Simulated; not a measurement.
Geometry relaxation, with input and output: Cu4O (part 4 of 5)

Continued. System: Cu4O (slab, 15 atoms in the cell). Method: DFT PBE+D3(BJ), scalar-relativistic, plane waves, PAW, no spin polarisation; cutoff 420 eV, 4×4×1 k-mesh, Gaussian smearing of 0.1 eV. The structure derives from an entry of the Crystallography Open Database. The input holds or restrains some coordinates. It belongs to a series of runs on one base structure; here: 1 O3 a cell, donor, over a bridge Cu-Cu site.

Geometry of the input (Å; fractional positions):
```
5.0394  0.0000  0.0000
-2.5197  4.3642  0.0000
0.0000  0.0000  24.3237
Cu 0.3333  0.1667  0.3289
Cu 0.3333  0.6667  0.3289
Cu 0.8333  0.1667  0.3289
Cu 0.8333  0.6667  0.3289
Cu 0.6667  0.3333  0.4141
Cu 0.6667  0.8333  0.4141
Cu 0.1667  0.3333  0.4141
Cu 0.1667  0.8333  0.4141
Cu -0.0000  0.5000  0.4992
Cu 0.0000  0.0000  0.4992
Cu 0.5000  0.5000  0.4992
Cu 0.5000  0.0000  0.4992
O  0.5000  0.7500  0.5782
O  0.5709  0.8403  0.6314
O  0.4291  0.6597  0.6690
```

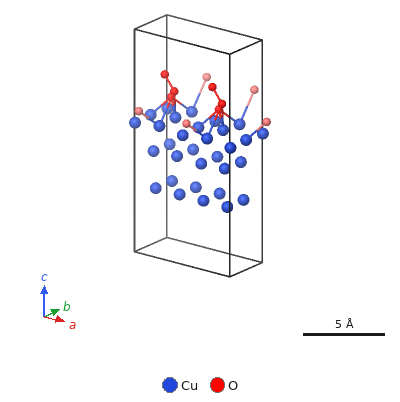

Fig. 1: The geometry at step 23 of the log (ball-and-stick view of the 2 × 1 repeat of the cell, with the vacuum cut short, seen slightly off an axis; neighbours outside the cell are drawn fainter).

Trajectory as extended XYZ, continued
```
15
Lattice="5.0394 0.0000 0.0000 -2.5197 4.3642 0.0000 0.0000 0.0000 24.3237" Properties=species:S:1:pos:R:3:forces:R:3 step=13 energy=-81198.73452
Cu    1.2598    0.7274    8.0000    0.0312   0.0543   0.0296
Cu    0.0000    2.9095    8.0000    0.0041  -0.0046  -0.0197
Cu    3.7795    0.7274    8.0000   -0.0516   0.0379   0.0460
Cu    2.5197    2.9095    8.0000   -0.0214  -0.0483   0.0292
Cu    2.5100    1.4630   10.1643   -0.0020  -0.0020  -0.0061
Cu    1.2452    3.6430   10.0816   -0.0014  -0.0011  -0.0020
Cu   -0.0087    1.4736   10.0778   -0.0047  -0.0012   0.0004
Cu   -1.2649    3.6451   10.0857   -0.0074  -0.0051   0.0028
Cu   -1.3222    2.1780   12.2131    0.0804   0.0468   0.0597
Cu   -0.0158    0.0179   12.0685   -0.0049  -0.0095   0.0049
Cu    1.2662    2.1845   12.2077    0.0280  -0.0281  -0.0258
Cu    2.4993    0.0576   12.2221   -0.0248   0.0267  -0.0036
O    -0.0210    2.9285   13.3826   -0.0793  -0.0273  -0.0605
O     0.5649    2.4212   15.3890    0.4246  -0.2694  -0.0211
O     1.5954    1.7622   15.2534   -0.3699   0.2298  -0.0331
15
Lattice="5.0394 0.0000 0.0000 -2.5197 4.3642 0.0000 0.0000 0.0000 24.3237" Properties=species:S:1:pos:R:3:forces:R:3 step=15 energy=-81198.78122
Cu    1.2598    0.7274    8.0000    0.0251   0.0517   0.0334
Cu    0.0000    2.9095    8.0000   -0.0059  -0.0074  -0.0149
Cu    3.7795    0.7274    8.0000   -0.0517   0.0364   0.0383
Cu    2.5197    2.9095    8.0000   -0.0219  -0.0455   0.0240
Cu    2.5072    1.4616   10.1590   -0.0008   0.0060   0.0012
Cu    1.2394    3.6417   10.0822    0.0042  -0.0010   0.0036
Cu   -0.0132    1.4720   10.0791    0.0032  -0.0014   0.0077
Cu   -1.2712    3.6436   10.0877   -0.0049   0.0028  -0.0019
Cu   -1.3244    2.1802   12.2192   -0.0058  -0.0070  -0.0166
Cu   -0.0238    0.0150   12.0722    0.0019   0.0006  -0.0061
Cu    1.2625    2.1830   12.2020    0.0076   0.0038   0.0222
Cu    2.4905    0.0653   12.2212   -0.0007  -0.0225   0.0124
O    -0.0372    2.9314   13.3682   -0.0190   0.0313  -0.0392
O     0.7649    2.2520   15.3106    0.5384  -0.3290  -0.1478
O     1.7648    1.6357   14.9238   -0.4686   0.2805   0.0810
15
Lattice="5.0394 0.0000 0.0000 -2.5197 4.3642 0.0000 0.0000 0.0000 24.3237" Properties=species:S:1:pos:R:3:forces:R:3 step=16 energy=-81198.80491
Cu    1.2598    0.7274    8.0000    0.0238   0.0504   0.0346
Cu    0.0000    2.9095    8.0000   -0.0100  -0.0061  -0.0121
Cu    3.7795    0.7274    8.0000   -0.0514   0.0359   0.0356
Cu    2.5197    2.9095    8.0000   -0.0199  -0.0436   0.0255
Cu    2.5061    1.4629   10.1583   -0.0046  -0.0014  -0.0068
Cu    1.2386    3.6418   10.0834   -0.0052  -0.0024   0.0070
Cu   -0.0135    1.4723   10.0813    0.0021   0.0066   0.0029
Cu   -1.2730    3.6444   10.0875    0.0034  -0.0001  -0.0066
Cu   -1.3278    2.1796   12.2176    0.0401   0.0155   0.0127
Cu   -0.0261    0.0151   12.0722    0.0054   0.0012   0.0061
Cu    1.2607    2.1843   12.2051    0.0044  -0.0201   0.0392
Cu    2.4873    0.0656   12.2203    0.0030  -0.0291  -0.0127
O    -0.0431    2.9370   13.3656   -0.0628   0.0417  -0.0823
O     0.8862    2.1971   15.2693    0.5426  -0.3979  -0.2353
O     1.8187    1.5664   14.7473   -0.4695   0.3485   0.1891
15
Lattice="5.0394 0.0000 0.0000 -2.5197 4.3642 0.0000 0.0000 0.0000 24.3237" Properties=species:S:1:pos:R:3:forces:R:3 step=17 energy=-81198.83097
Cu    1.2598    0.7274    8.0000    0.0207   0.0521   0.0255
Cu    0.0000    2.9095    8.0000   -0.0039  -0.0089  -0.0145
Cu    3.7795    0.7274    8.0000   -0.0478   0.0316   0.0287
Cu    2.5197    2.9095    8.0000   -0.0245  -0.0408   0.0160
Cu    2.5056    1.4636   10.1520    0.0003  -0.0025  -0.0211
Cu    1.2400    3.6388   10.0866    0.0003  -0.0085  -0.0090
Cu   -0.0106    1.4714   10.0841    0.0071   0.0071  -0.0006
Cu   -1.2723    3.6437   10.0796   -0.0043  -0.0001  -0.0119
Cu   -1.3176    2.1754   12.2006    0.0265  -0.0037   0.0107
Cu   -0.0199    0.0093   12.0702    0.0184  -0.0106   0.0043
Cu    1.2719    2.1743   12.2247    0.0198  -0.0076  -0.0263
Cu    2.4956    0.0580   12.1964    0.0135  -0.0065  -0.0081
O    -0.0535    2.9462   13.3505   -0.0477  -0.0028  -0.0312
O     1.0073    2.1078   15.2054    0.3103  -0.2204  -0.0287
O     1.9092    1.5411   14.5708   -0.2883   0.2213   0.0627
15
Lattice="5.0394 0.0000 0.0000 -2.5197 4.3642 0.0000 0.0000 0.0000 24.3237" Properties=species:S:1:pos:R:3:forces:R:3 step=18 energy=-81198.85531
Cu    1.2598    0.7274    8.0000    0.0201   0.0364   0.0117
Cu    0.0000    2.9095    8.0000   -0.0027  -0.0077  -0.0152
Cu    3.7795    0.7274    8.0000   -0.0324   0.0192   0.0124
Cu    2.5197    2.9095    8.0000   -0.0166  -0.0355   0.0036
Cu    2.5114    1.4586   10.1438   -0.0120   0.0055  -0.0145
Cu    1.2485    3.6286   10.0897    0.0131  -0.0128  -0.0118
Cu    0.0004    1.4659   10.0892    0.0152  -0.0039   0.0010
Cu   -1.2663    3.6375   10.0684    0.0029  -0.0038  -0.0224
Cu   -1.2964    2.1601   12.1784    0.0304  -0.0065   0.0127
Cu   -0.0001   -0.0068   12.0688    0.0069  -0.0074   0.0084
Cu    1.2931    2.1562   12.2601   -0.0457   0.0317   0.1216
Cu    2.5156    0.0384   12.1671    0.0290  -0.0317   0.0194
O    -0.0704    2.9522   13.3401   -0.0753   0.0273  -0.1306
O     1.1514    2.0596   15.2215    0.6967  -0.4133  -0.5943
O     1.9684    1.5902   14.3862   -0.6293   0.4022   0.5979
15
Lattice="5.0394 0.0000 0.0000 -2.5197 4.3642 0.0000 0.0000 0.0000 24.3237" Properties=species:S:1:pos:R:3:forces:R:3 step=19 energy=-81198.87351
Cu    1.2598    0.7274    8.0000    0.0218   0.0319   0.0080
Cu    0.0000    2.9095    8.0000    0.0014  -0.0098  -0.0171
Cu    3.7795    0.7274    8.0000   -0.0239   0.0148   0.0068
Cu    2.5197    2.9095    8.0000   -0.0134  -0.0373  -0.0063
Cu    2.5126    1.4567   10.1420    0.0029  -0.0072   0.0241
Cu    1.2554    3.6230   10.0884   -0.0062   0.0138   0.0213
Cu    0.0076    1.4620   10.0908   -0.0081  -0.0058   0.0199
Cu   -1.2615    3.6334   10.0627    0.0137  -0.0017   0.0099
Cu   -1.2907    2.1546   12.1752   -0.0214  -0.0274  -0.0769
Cu    0.0079   -0.0126   12.0721   -0.0032   0.0124  -0.0413
Cu    1.2908    2.1604   12.2804    0.0538  -0.0393   0.0245
Cu    2.5224    0.0320   12.1661    0.0091   0.0323  -0.0315
O    -0.0814    2.9523   13.3378   -0.0778   0.0363  -0.0162
O     1.2763    2.0070   15.2149    0.3977  -0.2053  -0.3445
O     2.0415    1.6228   14.2974   -0.3461   0.1920   0.4183
15
Lattice="5.0394 0.0000 0.0000 -2.5197 4.3642 0.0000 0.0000 0.0000 24.3237" Properties=species:S:1:pos:R:3:forces:R:3 step=20 energy=-81198.87465
Cu    1.2598    0.7274    8.0000    0.0265   0.0323   0.0095
Cu    0.0000    2.9095    8.0000    0.0017  -0.0054  -0.0097
Cu    3.7795    0.7274    8.0000   -0.0286   0.0172   0.0088
Cu    2.5197    2.9095    8.0000   -0.0132  -0.0414  -0.0049
Cu    2.5102    1.4568   10.1454   -0.0075   0.0079  -0.0137
Cu    1.2532    3.6259   10.0877    0.0103   0.0043   0.0057
Cu    0.0067    1.4640   10.0881    0.0027  -0.0182  -0.0017
Cu   -1.2606    3.6345   10.0593   -0.0036   0.0052   0.0005
Cu   -1.2922    2.1562   12.1638    0.0033  -0.0125  -0.0319
Cu    0.0046   -0.0076   12.0607    0.0073  -0.0001   0.0045
Cu    1.2950    2.1604   12.2912   -0.0158   0.0174   0.1721
Cu    2.5203    0.0355   12.1697    0.0111   0.0340   0.0329
O    -0.0853    2.9500   13.3347    0.0127  -0.0369   0.0129
O     1.3789    1.9223   15.3642    0.0929  -0.0141  -0.2235
O     2.1195    1.6536   14.4037   -0.1004   0.0103   0.0388
15
Lattice="5.0394 0.0000 0.0000 -2.5197 4.3642 0.0000 0.0000 0.0000 24.3237" Properties=species:S:1:pos:R:3:forces:R:3 step=21 energy=-81198.88995
Cu    1.2598    0.7274    8.0000    0.0253   0.0364   0.0024
Cu    0.0000    2.9095    8.0000    0.0130   0.0023  -0.0038
Cu    3.7795    0.7274    8.0000   -0.0220   0.0132   0.0094
Cu    2.5197    2.9095    8.0000   -0.0146  -0.0327   0.0020
Cu    2.5093    1.4610   10.1442    0.0050   0.0027  -0.0051
Cu    1.2556    3.6330   10.0998   -0.0026  -0.0049   0.0102
Cu    0.0157    1.4673   10.0850   -0.0049  -0.0087  -0.0307
Cu   -1.2530    3.6430   10.0579   -0.0028  -0.0051  -0.0117
Cu   -1.2781    2.1692   12.1219   -0.0079  -0.0244  -0.0020
Cu    0.0204    0.0050   12.0611   -0.0072   0.0139  -0.0034
Cu    1.3071    2.1806   12.3128    0.0047   0.0014   0.0503
Cu    2.5339    0.0507   12.2020   -0.0053  -0.0215   0.0023
O    -0.1045    2.9355   13.3343    0.0073   0.0452   0.0214
O     1.3630    1.7484   15.2667    0.0784  -0.0400  -0.1267
O     2.1165    1.6129   14.2812   -0.0660   0.0225   0.0850
15
Lattice="5.0394 0.0000 0.0000 -2.5197 4.3642 0.0000 0.0000 0.0000 24.3237" Properties=species:S:1:pos:R:3:forces:R:3 step=23 energy=-81198.90610
Cu    1.2598    0.7274    8.0000    0.0368   0.0379   0.0144
Cu    0.0000    2.9095    8.0000    0.0147   0.0163   0.0122
Cu    3.7795    0.7274    8.0000   -0.0334   0.0032   0.0221
Cu    2.5197    2.9095    8.0000   -0.0199  -0.0301   0.0198
Cu    2.5059    1.4638   10.1542   -0.0023  -0.0002  -0.0419
Cu    1.2485    3.6355   10.1180    0.0026   0.0066  -0.0303
Cu    0.0154    1.4699   10.0772    0.0017  -0.0040  -0.0437
Cu   -1.2532    3.6486   10.0608    0.0005   0.0080  -0.0496
Cu   -1.2640    2.1885   12.0988   -0.0210  -0.0133   0.0241
Cu    0.0256    0.0271   12.0545   -0.0247  -0.0058   0.0266
Cu    1.3165    2.2067   12.3368   -0.0012   0.0090   0.0497
Cu    2.5366    0.0718   12.2357    0.0167   0.0332   0.0724
O    -0.1157    2.9383   13.3434    0.0211   0.0039  -0.0091
O     1.3337    1.3742   15.1783    0.3658   0.0121  -0.4453
O     2.1287    1.5262   14.2094   -0.3569  -0.0784   0.3785
15
Lattice="5.0394 0.0000 0.0000 -2.5197 4.3642 0.0000 0.0000 0.0000 24.3237" Properties=species:S:1:pos:R:3:forces:R:3 step=24 energy=-81198.92175
Cu    1.2598    0.7274    8.0000    0.0400   0.0450   0.0001
Cu    0.0000    2.9095    8.0000    0.0138   0.0208   0.0017
Cu    3.7795    0.7274    8.0000   -0.0363   0.0044   0.0106
Cu    2.5197    2.9095    8.0000   -0.0238  -0.0289   0.0072
Cu    2.5037    1.4673   10.1524   -0.0015   0.0026  -0.0049
Cu    1.2448    3.6410   10.1175    0.0018   0.0004   0.0072
Cu    0.0131    1.4739   10.0715   -0.0027  -0.0024  -0.0056
Cu   -1.2543    3.6547   10.0569    0.0004   0.0029   0.0050
Cu   -1.2649    2.1986   12.0960    0.0456   0.0406   0.0331
Cu    0.0207    0.0346   12.0541   -0.0103  -0.0042  -0.0041
Cu    1.3163    2.2146   12.3413   -0.0392   0.0259   0.0393
Cu    2.5378    0.0857   12.2558    0.0038   0.0033   0.0733
O    -0.1142    2.9411   13.3508    0.0123  -0.0505  -0.0801
O     1.3490    1.1834   15.1279    0.3526   0.0503  -0.4461
O     2.1371    1.4468   14.1733   -0.3558  -0.1113   0.3646
15
Lattice="5.0394 0.0000 0.0000 -2.5197 4.3642 0.0000 0.0000 0.0000 24.3237" Properties=species:S:1:pos:R:3:forces:R:3 step=25 energy=-81198.93963
Cu    1.2598    0.7274    8.0000    0.0456   0.0475   0.0049
Cu    0.0000    2.9095    8.0000    0.0123   0.0251   0.0078
Cu    3.7795    0.7274    8.0000   -0.0385   0.0031   0.0157
Cu    2.5197    2.9095    8.0000   -0.0258  -0.0255   0.0146
Cu    2.5043    1.4699   10.1562   -0.0045  -0.0038  -0.0044
Cu    1.2426    3.6442   10.1225   -0.0001  -0.0002  -0.0126
Cu    0.0116    1.4765   10.0689   -0.0004  -0.0038  -0.0191
Cu   -1.2530    3.6597   10.0599    0.0001   0.0067  -0.0095
Cu   -1.2576    2.2106   12.0931   -0.1118  -0.0462  -0.0854
Cu    0.0184    0.0397   12.0516   -0.0064  -0.0062  -0.0050
Cu    1.3143    2.2195   12.3340    0.0888  -0.0217  -0.0436
Cu    2.5422    0.0928   12.2783    0.0111   0.0763   0.0260
O    -0.1079    2.9257   13.3415    0.0370   0.0150   0.1454
O     1.3601    1.0043   15.0507    0.1144   0.0036  -0.1662
O     2.1346    1.3688   14.1223   -0.1218  -0.0705   0.1316
15
Lattice="5.0394 0.0000 0.0000 -2.5197 4.3642 0.0000 0.0000 0.0000 24.3237" Properties=species:S:1:pos:R:3:forces:R:3 step=26 energy=-81198.94790
Cu    1.2598    0.7274    8.0000    0.0529   0.0484  -0.0103
Cu    0.0000    2.9095    8.0000    0.0121   0.0279  -0.0016
Cu    3.7795    0.7274    8.0000   -0.0430   0.0015   0.0056
Cu    2.5197    2.9095    8.0000   -0.0278  -0.0249   0.0070
Cu    2.5040    1.4678   10.1562   -0.0003  -0.0062  -0.0161
Cu    1.2416    3.6450   10.1235   -0.0057  -0.0029   0.0055
Cu    0.0106    1.4771   10.0620   -0.0037   0.0073  -0.0042
Cu   -1.2507    3.6630   10.0601    0.0044  -0.0042  -0.0046
Cu   -1.2581    2.2153   12.0828    0.1928   0.1107   0.1222
Cu    0.0220    0.0434   12.0438    0.0081   0.0090   0.0322
Cu    1.3317    2.2189   12.3236   -0.1464   0.0731   0.0418
Cu    2.5546    0.1036   12.3073    0.0070  -0.1580   0.0453
O    -0.0886    2.9116   13.3594   -0.0319  -0.0698  -0.2578
O     1.3440    0.8233   14.9751    0.0598   0.0332  -0.1260
O     2.1246    1.2756   14.0884   -0.0779  -0.0448   0.1605
15
Lattice="5.0394 0.0000 0.0000 -2.5197 4.3642 0.0000 0.0000 0.0000 24.3237" Properties=species:S:1:pos:R:3:forces:R:3 step=27 energy=-81198.95941
Cu    1.2598    0.7274    8.0000    0.0642   0.0424  -0.0192
Cu    0.0000    2.9095    8.0000    0.0211   0.0187   0.0028
Cu    3.7795    0.7274    8.0000   -0.0466  -0.0026   0.0098
Cu    2.5197    2.9095    8.0000   -0.0276  -0.0356   0.0105
Cu    2.5099    1.4551   10.1577   -0.0015  -0.0005  -0.0154
Cu    1.2500    3.6364   10.1272   -0.0064  -0.0032   0.0082
Cu    0.0164    1.4675   10.0595    0.0075   0.0011   0.0023
Cu   -1.2454    3.6533   10.0591    0.0045   0.0056   0.0023
Cu   -1.2450    2.2008   12.0791    0.0266   0.0124   0.0346
Cu    0.0404    0.0335   12.0507    0.0000  -0.0028   0.0328
Cu    1.3506    2.2065   12.3234   -0.0046  -0.0051   0.0016
Cu    2.5764    0.0829   12.3190   -0.0041  -0.0024   0.0063
O    -0.0796    2.8774   13.3431    0.0373   0.0187  -0.0398
O     1.2019    0.7119   14.8891   -0.0743  -0.0460   0.0634
O     2.0764    1.2150   14.1325    0.0034  -0.0001  -0.0986
15
Lattice="5.0394 0.0000 0.0000 -2.5197 4.3642 0.0000 0.0000 0.0000 24.3237" Properties=species:S:1:pos:R:3:forces:R:3 step=28 energy=-81198.97300
Cu    1.2598    0.7274    8.0000    0.0700   0.0418  -0.0275
Cu    0.0000    2.9095    8.0000    0.0248   0.0162   0.0177
Cu    3.7795    0.7274    8.0000   -0.0431  -0.0063   0.0136
Cu    2.5197    2.9095    8.0000   -0.0273  -0.0338   0.0140
Cu    2.5154    1.4531   10.1555    0.0005   0.0021  -0.0111
Cu    1.2560    3.6357   10.1300   -0.0034  -0.0015   0.0064
Cu    0.0212    1.4648   10.0608    0.0081   0.0024   0.0026
Cu   -1.2418    3.6526   10.0611    0.0063   0.0041   0.0019
Cu   -1.2360    2.1990   12.0796   -0.0179  -0.0148   0.0443
Cu    0.0491    0.0317   12.0603   -0.0091  -0.0085   0.0604
Cu    1.3629    2.2033   12.3181    0.0433  -0.0243   0.0030
Cu    2.5872    0.0813   12.3189    0.0002   0.0528   0.0044
O    -0.0640    2.8737   13.3333    0.0294   0.0239  -0.0148
O     1.0565    0.6171   14.7899   -0.0451  -0.0288  -0.0367
O     1.9969    1.1576   14.1373   -0.0367  -0.0254  -0.0780
15
Lattice="5.0394 0.0000 0.0000 -2.5197 4.3642 0.0000 0.0000 0.0000 24.3237" Properties=species:S:1:pos:R:3:forces:R:3 step=29 energy=-81199.00321
Cu    1.2598    0.7274    8.0000    0.0758   0.0414  -0.0289
Cu    0.0000    2.9095    8.0000    0.0287   0.0146   0.0393
Cu    3.7795    0.7274    8.0000   -0.0380  -0.0120   0.0220
Cu    2.5197    2.9095    8.0000   -0.0279  -0.0290   0.0227
Cu    2.5216    1.4521   10.1544    0.0053   0.0052  -0.0182
Cu    1.2622    3.6356   10.1342    0.0119   0.0086   0.0078
Cu    0.0265    1.4634   10.0637    0.0043  -0.0034   0.0131
Cu   -1.2373    3.6524   10.0650   -0.0008   0.0029   0.0092
Cu   -1.2283    2.1974   12.0859    0.0097  -0.0045   0.0476
Cu    0.0586    0.0310   12.0754   -0.0143  -0.0078   0.1200
Cu    1.3784    2.2021   12.3104    0.0264  -0.0229   0.0216
Cu    2.6000    0.0833   12.3190   -0.0045   0.0566   0.0070
O    -0.0446    2.8742   13.3252    0.0166   0.0131  -0.0521
O     0.9252    0.5338   14.6726    0.0469   0.0223  -0.2611
O     1.9197    1.1028   14.1090   -0.1400  -0.0850   0.0502
15
Lattice="5.0394 0.0000 0.0000 -2.5197 4.3642 0.0000 0.0000 0.0000 24.3237" Properties=species:S:1:pos:R:3:forces:R:3 step=30 energy=-81199.06780
Cu    1.2598    0.7274    8.0000    0.0773   0.0404  -0.0245
Cu    0.0000    2.9095    8.0000    0.0336   0.0149   0.0726
Cu    3.7795    0.7274    8.0000   -0.0303  -0.0158   0.0361
Cu    2.5197    2.9095    8.0000   -0.0265  -0.0225   0.0366
Cu    2.5285    1.4535   10.1527    0.0079   0.0068  -0.0289
Cu    1.2708    3.6384   10.1401    0.0155   0.0116   0.0152
Cu    0.0325    1.4628   10.0700    0.0087  -0.0078   0.0179
Cu   -1.2332    3.6540   10.0713   -0.0016   0.0106   0.0143
Cu   -1.2199    2.1983   12.0920    0.0389   0.0140   0.0578
Cu    0.0682    0.0327   12.1006   -0.0044   0.0020   0.2385
Cu    1.3959    2.2042   12.3069   -0.0034   0.0073   0.0264
Cu    2.6137    0.0913   12.3162    0.0014   0.0236   0.0119
O    -0.0278    2.8803   13.3178    0.0478   0.0341  -0.1117
O     0.8093    0.4729   14.5281   -0.1270  -0.0969  -0.3624
O     1.8580    1.0653   14.0839   -0.0399  -0.0225   0.0017
15
Lattice="5.0394 0.0000 0.0000 -2.5197 4.3642 0.0000 0.0000 0.0000 24.3237" Properties=species:S:1:pos:R:3:forces:R:3 step=32 energy=-81199.32556
Cu    1.2598    0.7274    8.0000    0.0704   0.0347  -0.0022
Cu    0.0000    2.9095    8.0000    0.0433   0.0207   0.1592
Cu    3.7795    0.7274    8.0000   -0.0113  -0.0222   0.0707
Cu    2.5197    2.9095    8.0000   -0.0217  -0.0039   0.0728
Cu    2.5435    1.4608   10.1472    0.0277   0.0193  -0.0458
Cu    1.2895    3.6484   10.1579    0.0310   0.0211   0.0343
Cu    0.0452    1.4623   10.0872    0.0120  -0.0133   0.0260
Cu   -1.2264    3.6634   10.0891   -0.0055   0.0190   0.0222
Cu   -1.1995    2.2089   12.1045    0.0438   0.0184   0.0358
Cu    0.0888    0.0434   12.1824   -0.0361  -0.0147   0.2645
Cu    1.4304    2.2172   12.2973    0.0164   0.0032  -0.0026
Cu    2.6430    0.1141   12.3097    0.0087   0.0408  -0.0284
O     0.0144    2.9034   13.2954    0.0724   0.0530  -0.0999
O     0.6143    0.3566   14.2115   -0.3947  -0.2577  -0.4455
O     1.7412    0.9965   14.0190    0.1425   0.0811  -0.0585
```

Run time: the PBE+D3(BJ) relaxation behind this (15 atoms in its input) took 21 min (wall time) on 4 threads of Arm Neoverse V1, with a peak memory of 2.1 GiB. The command was `dft run input.yaml --threads 4 --pin off --max-ram 10240MiB --backend cpu --events-out ev --progress --plain --runs-dir out`. The host was shared with other jobs. The program was a development build.
